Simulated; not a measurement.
# Lattice dynamics of BaS (Fm-3m), part 2 of 3

Aim: the vibrations of BaS (Fm-3m), their spectra, and whether the structure is stable.

DFT LDA, scalar-relativistic, plane waves, PAW; PAW set soft_1.

So far. Step 3 (Tight relaxation): The forces vanish by symmetry and the pressure is 0.001 GPa, within the tolerances set. The cell now holds 30.83 Å³/atom. The relaxed cell has a = 6.272 Å (conventional setting).

**4. Zone-centre response**

The zone centre comes first: it holds the modes that light can see, as far as symmetry allows. The response to a homogeneous field gives the Born charges and the dielectric tensor, and its change with displacement the Raman tensors.

input.yaml reads:

```yaml
crystal:
  lattice:
    - [0.0, 3.1357693427, 3.1357693427]
    - [3.1357693427, 0.0, 3.1357693427]
    - [3.1357693427, 3.1357693427, 0.0]
  atoms:
    - { symbol: Ba, position: [0.0, 0.0, 0.0] }
    - { symbol: S, position: [0.5, 0.5, 0.5] }
kpoints:
  mp_grid: { grid: [8, 8, 8] }
hamiltonian:
  xc: lda
  pseudopotentials: { kind: paw, paw: { folder: soft_1 }, xc_functional: pbe }
scf:
  occupations: { method: fixed }
output:
  eigenvalues: true
phonons:
  method: dfpt
  dielectric: true
  rigid_motions: translations
  raman: true
```

Command:

```console
$ dft run input.yaml --threads 4 --pin off --max-ram 10240MiB --backend cpu --events-out ev --progress --plain --runs-dir out
```

Numbers of over 12 decimals in the logs are rounded to 6 here.

Output:

```text
[...]
Crystal: 2 atoms, lattice volume = 61.668 Å³
Basis set: ecut = 420 eV, 1243 PW (Γ), exchange–correlation on 60×60×60 points (8 copies of the dense FFT grid, shifted against one another)
Bands: 12, of which v1, the nominal top of the filled ones, is band 8 counted from 1 (7 counted from 0)
Symmetry: 48 space group operations
k-points: 59 of 512 (irreducible under 8 space group operations, time reversal used)
[...]
SCF iter   1: F=—  HF=-6653.776179 eV  |F-HF|=—  |Δ(HF+E_count)|=         —  Δρ=2.24e-2  dr2=5.45e-1  ethr=3.10e-3  ⟨swp⟩=5.7  Hψ=4210  notcnv=0  defer=79
[...]
SCF iter   8: F=-6653.580400 eV  HF=-6653.580400 eV  |F-HF|=2.91e-11  |Δ(HF+E_count)|=   2.07e-9  Δρ=2.20e-7  dr2=3.47e-11  ethr=1.00e-12  ⟨swp⟩=9.5  Hψ=6464  notcnv=0
SCF 1 converged in 8 iterations: F = -6653.580400 eV  dr2 = 3.47e-11
[...]
DFPT response loops at Γ: preconditioner auto → none (the input reference at scf.mixing.eps_inf says where Resta's filter doesn't serve); β = 0.50; Broyden in place of MSR1
── the response to a field inside a basis, on 10×10×10 k-points: an SCF that follows is theirs, and a resumed run solves both again ──
Bands: 9, of which v1, the nominal top of the filled ones, is band 8 counted from 1 (7 counted from 0)
k-points: 110 of 1000 (irreducible under 12 space group operations)
[...]
Eigensolver: Dense (110 Hₖ)
SCF iter   1: F=—  HF=-6653.579608 eV  |F-HF|=—  |Δ(HF+E_count)|=         —  Δρ=6.56e-5  dr2=3.68e-7  ethr=1.00e-1
[...]
SCF iter   4: F=-6653.579609 eV  HF=-6653.579609 eV  |F-HF|=4.73e-11  |Δ(HF+E_count)|=  8.09e-10  Δρ=2.97e-7  dr2=7.64e-11  ethr=1.77e-11
SCF 1 converged in 4 iterations: F = -6653.579609 eV  dr2 = 7.64e-11
[...]
SCF converged after 8 iterations
Free energy (F): -6653.580400 eV
[...]
Internal energy: -6653.580400 eV  (E = F + TS)
E sigma→0 (E₀):  -6653.580400 eV
Fermi energy:    6.083154 eV
[...]
--- Band table (eV; the first three rows and the last of 59) ---
  k-point 0: bands = [... 4 lower, -4.2567, 6.0832, 6.0832, 6.0832, 9.7506, 9.9016, 9.9016, 9.9016]
  k-point 1: bands = [... 4 lower, -3.7925, 5.6475, 5.8625, 5.8625, 9.8745, 10.1384, 10.1384, 10.3815]
  k-point 2: bands = [... 4 lower, -3.2432, 4.8651, 5.4270, 5.4270, 10.0640, 10.8053, 10.8053, 11.6474]
  k-point 58: bands = [... 4 lower, -3.4276, 4.9102, 5.6828, 5.6828, 10.2578, 10.2578, 12.6337, 13.1119]
--- Phonons (Γ-DFPT): 2 representative perturbations + reference, on 59 of 512 k-points (Σ response iterations 6) ---
  k mesh reduced under 8 symmetry operations, with k and −k counted as one. Each operation leaves every solved perturbation unchanged. A smaller set is not considered because the run solves the response to a homogeneous field
  ASR residual: 3.267e-4 → 0.000e0 eV/Å²; symmetrization residual: 4.028e-6 eV/Å²
  ASR residual per site (eV/Å²): 3.27e-4 1.29e-4
  Γ frequencies (cm⁻¹): 0.00 0.00 0.00 151.42 151.42 151.42
  ε∞ (high-frequency dielectric tensor):
        5.130202    -0.000000     0.000000
       -0.000000     5.130202    -0.000000
        0.000000    -0.000000     5.130202
  ε⁰ (static dielectric tensor: ions relaxed, cell fixed):
       14.393999    -0.000000     0.000000
       -0.000000    14.393999    -0.000000
        0.000000    -0.000000    14.393999
  ε⁰ − ε∞ (ionic part):
        9.263797    -0.000000     0.000000
       -0.000000     9.263797    -0.000000
        0.000000    -0.000000     9.263797
  softest optical mode at Γ: 151.42 cm⁻¹; the repairs (sum rule, projections) moved no ω² at Γ by more than (1.14 cm⁻¹)²
  Born effective charges Z* (e; rows j = field, columns β = displacement):
    site 0:
         2.63042   -0.00000    0.00000
        -0.00000    2.63042   -0.00000
         0.00000   -0.00000    2.63042
    site 1:
        -2.63042    0.00000   -0.00000
         0.00000   -2.63042    0.00000
        -0.00000    0.00000   -2.63042
  Z* charge neutrality: 5.752e-4 e pre-enforcement
  solved inside a basis spanned on kpoints, on 10×10×10 k-points: ε∞ is read to err by 1.3e-2, Z* by 1.1e-2 e (field_mesh: kpoints solves on kpoints); Z* is corrected for what the basis lacks
  Raman tensors (in the event stream and the table raman_tensors.tsv): an entry may err by 1.4e-3 Å², one of the second-order susceptibility by 1.3e-19 pm/V (basis, points and sum rule); their sum over the sites missed zero by 5.541e-21 Å² ahead of its enforcement
  optical modes at Γ without the LO–TO term, one row a degenerate level:
      ω (cm⁻¹)  modes    IR ((D/Å)²/amu)  static Raman (Å⁴/amu)  depolarisation
        151.42      3            18.4244                 0.0000               —
  optical modes at Γ + LO–TO along q̂ = [1.0000, 0.0000, 0.0000]:
      ω (cm⁻¹)  modes    IR ((D/Å)²/amu)  static Raman (Å⁴/amu)  depolarisation
        151.42      2            12.2830                 0.0000               —
        253.64      1             6.1415                 0.0000               —
  optical modes at Γ + LO–TO along q̂ = [0.0000, 1.0000, 0.0000]:
      ω (cm⁻¹)  modes    IR ((D/Å)²/amu)  static Raman (Å⁴/amu)  depolarisation
        151.42      2            12.2830                 0.0000               —
        253.64      1             6.1415                 0.0000               —
  optical modes at Γ + LO–TO along q̂ = [0.0000, 0.0000, 1.0000]:
      ω (cm⁻¹)  modes    IR ((D/Å)²/amu)  static Raman (Å⁴/amu)  depolarisation
        151.42      2            12.2830                 0.0000               —
        253.64      1             6.1415                 0.0000               —
```

Elapsed: 45 s, on 4 threads of AMD EPYC 9R14 (Zen 4), shared host; peak memory 0.94 GiB.

This step gave:

```yaml
sum_rule_residual_before_enforcement: 3.27e-4 eV/Å²
miss_of_the_charge_sum_rule: 5.75e-4 e
estimated_error_of_the_dielectric_tensor: 0.01274
estimated_error_of_the_born_charges: 0.01090 e
point_group: m-3m
highest_optical_mode_at_the_zone_centre_no_lo_to_term: 151.4 cm⁻¹
lowest_optical_zone_centre_mode: 151.4 cm⁻¹
mean_high_frequency_dielectric_constant: 5.130
largest_born_charge_third_of_the_trace: 2.630 e
mean_static_dielectric_constant: 14.39
top_of_the_zone_centre_spectrum_with_the_field: 253.6 cm⁻¹
```

Without the LO-TO term. Patterns of degenerate modes are one choice out of their space. Modes at Γ, with each element's share of the kinetic energy:

```csv
mode,frequency (cm⁻¹),symmetry,Ba %,S %
1,0.0,acoustic,81,19
2,0.0,acoustic,81,19
3,0.0,acoustic,81,19
4,151.4,T1u,19,81
5,151.4,T1u,19,81
6,151.4,T1u,19,81
```

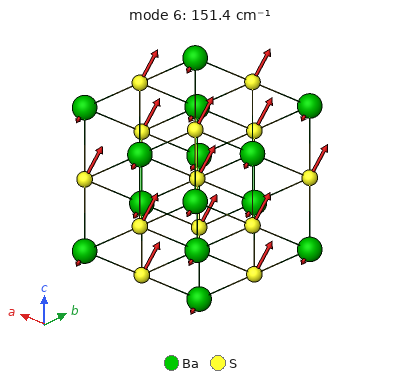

Displacement patterns of mode 6 at Γ; arrows are exaggerated. Some periodic images of atoms are drawn too.

Optical modes at the zone centre, without and with the macroscopic field of the longitudinal modes; each column is sorted by frequency, so a row need not hold one and the same mode. Modes with and without the field, by row:

| rank among optical modes | no field (cm⁻¹) | q along (1, 0, 0) (cm⁻¹) |
| --- | --- | --- |
| 1 | 151.4 | 151.4 |
| 2 | 151.4 | 151.4 |
| 3 | 151.4 | 253.6 |

Born charge (rows field, columns displacement) (e), principal values of the symmetric part by kind of site:

| atom | atoms with these values | low | middle | high | mean |
| --- | --- | --- | --- | --- | --- |
| Ba1 | 1 | 2.63 | 2.63 | 2.63 | 2.63 |
| S2 | 1 | -2.63 | -2.63 | -2.63 | -2.63 |

In full for Ba1:

```
2.63 0.00 0.00
0.00 2.63 0.00
0.00 0.00 2.63
```

High-frequency dielectric tensor:

```
5.13 0.00 0.00
0.00 5.13 0.00
0.00 0.00 5.13
```

Static dielectric tensor (ions relaxed, fixed cell):

```
14.39  0.00  0.00
 0.00 14.39  0.00
 0.00  0.00 14.39
```

Transverse modes. Lines of the infrared spectrum (strongest = 100):

```
position (cm⁻¹)  label  relative intensity
            151    T1u                 100
```

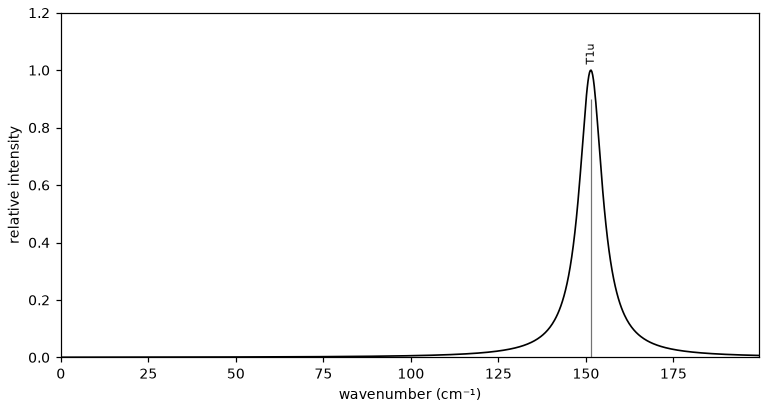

The infrared spectrum, broadened with Lorentzians of width 8 cm⁻¹; bars mark the lines.

Before it was imposed, the acoustic sum rule was missed by 3.3e-4 eV/Å² and the charge sum rule by 5.8e-4 e. Small misses are needed for a sound result but don't prove that mesh and cutoff are converged. The lowest optical mode is real, 151 cm⁻¹.

**5. Response at finite wavevector**

Stability and thermal properties need the whole zone. Linear response on a 4×4×4 q mesh gives force constants as far as a supercell of that size would, and the tensors from the zone-centre run are typed in so that the long-range dipole term is interpolated apart.

input.yaml, the sections that differ from step 4:

```yaml
phonons:
  method: dfpt
  qmesh: [4, 4, 4]
  temperatures: { t_max: 1000, t_step: 50 }
  qpath:
    path:
      - [[0.0, 0.0, 0.0], [0.5, 0.0, 0.5], [0.625, 0.25, 0.625]]
      - [[0.375, 0.375, 0.75], [0.0, 0.0, 0.0], [0.5, 0.5, 0.5], [0.5, 0.25, 0.75], [0.5, 0.0, 0.5]]
    npoints: 10
  non_analytic_term:
    high_frequency_dielectric_tensor: [[5.1302, 0.0, 0.0], [0.0, 5.1302, 0.0], [0.0, 0.0, 5.1302]]
    born_effective_charges:
      - { species: Ba, tensor: [[2.6304, 0.0, 0.0], [0.0, 2.6304, 0.0], [0.0, 0.0, 2.6304]] }
      - { species: S, tensor: [[-2.6304, 0.0, 0.0], [0.0, -2.6304, 0.0], [0.0, 0.0, -2.6304]] }
    source: "zone-centre run at this cell"
# crystal, kpoints, hamiltonian, scf, output: as in step 4
```

Output:

```text
[...]
Crystal: 2 atoms, lattice volume = 61.668 Å³
Basis set: ecut = 420 eV, 1243 PW (Γ), exchange–correlation on 60×60×60 points (8 copies of the dense FFT grid, shifted against one another)
Bands: 12, of which v1, the nominal top of the filled ones, is band 8 counted from 1 (7 counted from 0)
Symmetry: 48 space group operations
k-points: 29 of 512
[...]
SCF iter   1: F=—  HF=-6653.776245 eV  |F-HF|=—  |Δ(HF+E_count)|=         —  Δρ=2.24e-2  dr2=5.44e-1  ethr=3.10e-3  ⟨swp⟩=5.5  Hψ=2052  notcnv=0  defer=37
[...]
SCF iter   9: F=-6653.580400 eV  HF=-6653.580400 eV  |F-HF|=1.82e-12  |Δ(HF+E_count)|=  1.73e-11  Δρ=1.47e-8  dr2=1.22e-13  ethr=1.00e-12  ⟨swp⟩=9.2  Hψ=2626  notcnv=0
SCF 1 converged in 9 iterations: F = -6653.580400 eV  dr2 = 1.22e-13
[...]
NSCF: frozen V_eff on 29 k-points
[...]
DFPT response loops at q = (0, 0, 0) (fractional): preconditioner auto → none (the input reference at scf.mixing.eps_inf says where Resta's filter doesn't serve); β = 0.50; Broyden in place of MSR1
[...]
SCF converged after 9 iterations
Free energy (F): -6653.580400 eV
[...]
Internal energy: -6653.580400 eV  (E = F + TS)
E sigma→0 (E₀):  -6653.580400 eV
Fermi energy:    6.083156 eV
[...]
--- Band table (eV; the first three rows and the last of 29) ---
  k-point 0: bands = [... 4 lower, -4.2567, 6.0832, 6.0832, 6.0832, 9.7506, 9.9016, 9.9016, 9.9016]
  k-point 1: bands = [... 4 lower, -3.7925, 5.6475, 5.8625, 5.8625, 9.8745, 10.1384, 10.1384, 10.3815]
  k-point 2: bands = [... 4 lower, -3.2432, 4.8651, 5.4270, 5.4270, 10.0640, 10.8053, 10.8053, 11.6474]
  k-point 28: bands = [... 4 lower, -3.4276, 4.9102, 5.6828, 5.6828, 10.2578, 10.2578, 12.6337, 13.1119]
--- Phonons (Γ-DFPT): 2 representative perturbations + reference (Σ response iterations 6) ---
  ASR residual: 1.788e-5 → 0.000e0 eV/Å²; symmetrization residual: 3.532e-6 eV/Å²
  ASR residual per site (eV/Å²): 1.79e-5 9.52e-6
  Γ frequencies (cm⁻¹): 0.00 0.00 0.00 151.42 151.42 151.42
--- Phonons (arbitrary-q DFPT): 8 irreducible q on the 4×4×4 mesh ---
  q = [0.0000, 0.0000, 0.0000] (star 1, of the zone-centre solve; hermiticity 3.22e-6, symmetrization 3.00e-13): -0.00 -0.00 0.00 151.42 151.42 151.42
  q = [0.0000, 0.0000, 0.2500] (star 8, 2 solved perturbations on 288 of 512 k-point pairs; hermiticity 1.30e-6, symmetrization 1.61e-13): 57.35 57.35 88.98 163.49 163.49 244.49
[...]
q = [0.0000, 0.2500, 0.2500] (star 6, 4 solved perturbations in 528 linear systems a pass and spin channel, the states on 164 of 512 k-point pairs; hermiticity 3.89e-7, symmetrization 3.35e-14): 45.40 45.40 103.57 159.76 159.76 221.20
[...]
sum rule: each row above includes the acoustic sum rule's correction from the zone centre's row sums; it moved no ω² by more than (0.28 cm⁻¹)²
  mesh force constants: q→R imaginary residual 3.17e-18; ASR residual 1.788e-5 → 0.000e0 eV/Å²; symmetrization residual 5.329e-15 eV/Å²
  interpolated dispersion: 63 rows × 6 modes
  density of states and harmonic sums: on the 20×20×20 q-mesh, interpolated from the force constants of a 4×4×4 supercell (with the dipole–dipole term of supplied tensors)
  largest difference from the sums on the solved wave vectors: F 1.27e-2 eV, S 1.67e-5 and C_V 4.00e-6 eV/K
  zero-point energy: 0.049642 eV/cell   skipped modes (ω ≤ 0): 3   left out of the sums: 6.25e-5 of the cell's modes: C_V's classical limit lies that fraction below 3 k_B per atom; for a crystal, a wire or a layer, F and S can be off by more, and a phonons.interpolated_qmesh denser along its periods is the remedy for the sampling
```

Elapsed: 49 s, on 4 threads; peak memory 1.1 GiB; 3.1 min of CPU time.

This step gave:

```
sum-rule residual before enforcement                       : 1.79e-5 eV/Å²
lowest frequency on the path                               : 0 cm⁻¹
highest frequency on the path or at a solved wavevector    : 253.6 cm⁻¹
mean frequency                                             : 133.5 cm⁻¹
Debye temperature (second moment)                          : 268 K
logarithmic mean frequency                                 : 120.9 cm⁻¹
lowest mode on the q mesh (acoustic modes at Γ apart)      : 45.4 cm⁻¹
zero-point energy per atom                                 : 24.82 meV
heat capacity at 300 K                                     : 23.98 J/(mol atoms K)
vibrational entropy at 300 K                               : 39.03 J/(mol atoms K)
edges of the widest gap between branches, on path and mesh : 137.1, 151.4 cm⁻¹
```

Frequencies (cm⁻¹) solved at each irreducible wavevector; negative means imaginary. Frequencies by wavevector, by row:

| q in reciprocal lattice units | star | mode 1 | mode 2 | mode 3 | mode 4 | mode 5 | mode 6 |
| --- | --- | --- | --- | --- | --- | --- | --- |
| 0 0 0 | 1 | 0 | 0 | 0 | 151.4 | 151.4 | 151.4 |
| 0 0 0.25 | 8 | 57.4 | 57.4 | 89 | 163.5 | 163.5 | 244.5 |
| 0 0 -0.5 | 4 | 77.8 | 77.8 | 137.1 | 173.5 | 173.5 | 228.1 |
| 0 0.25 0.25 | 6 | 45.4 | 45.4 | 103.6 | 159.8 | 159.8 | 221.2 |
| 0 0.25 -0.5 | 24 | 72.6 | 85.9 | 112.6 | 166.6 | 173.3 | 205 |
| 0 0.25 -0.25 | 12 | 70.9 | 78 | 118 | 169.9 | 170.8 | 219.9 |
| 0 -0.5 -0.5 | 3 | 62.9 | 62.9 | 105.5 | 160.3 | 160.3 | 177.9 |
| 0.25 -0.5 -0.25 | 6 | 88.3 | 88.3 | 97.7 | 172.8 | 172.8 | 186.9 |

Interpolated from a 4×4×4 q mesh, with the LO-TO term (at Γ the limit along the path; where Γ stands inside the path, tables give the limit on arrival). The phonon branches at the labelled points (cm⁻¹):

| point | branch 1 | branch 2 | branch 3 | branch 4 | branch 5 | branch 6 |
| --- | --- | --- | --- | --- | --- | --- |
| Γ | 0 | 0 | 0 | 151 | 151 | 254 |
| X | 63 | 63 | 105 | 160 | 160 | 178 |
| U | 76 | 96 | 99 | 165 | 176 | 190 |
| jump to K | 76 | 96 | 99 | 165 | 176 | 190 |
| Γ | 0 | 0 | 0 | 151 | 151 | 254 |
| L | 78 | 78 | 137 | 174 | 174 | 228 |
| W | 88 | 88 | 98 | 173 | 173 | 187 |
| X | 63 | 63 | 105 | 160 | 160 | 178 |

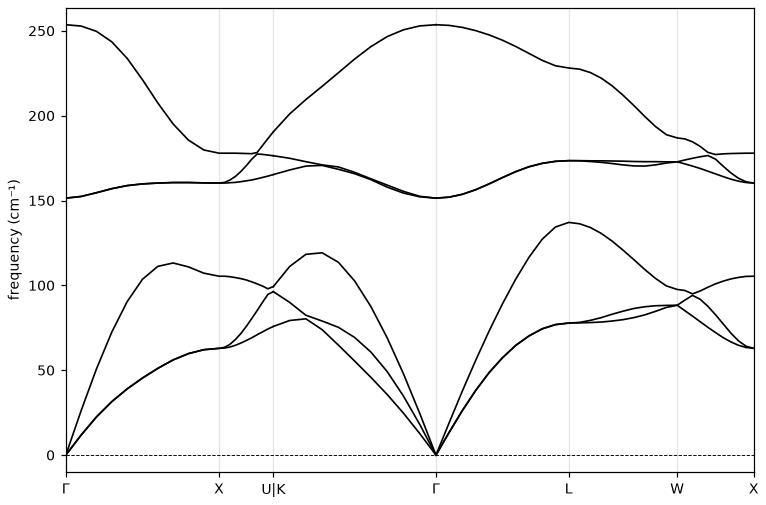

Phonon branches along the path.

(Continued in part 3 of 3.)

[Logs are printed without paths, hosts, clocks, repeated set-up lines and the standing remarks that a program may print on its own settings, such as how far it seeks lower states.]

[Hosts, paths, dates, database ids (printed as entryN), source tags and the programs' standing remarks are cut or masked in the printed files.]
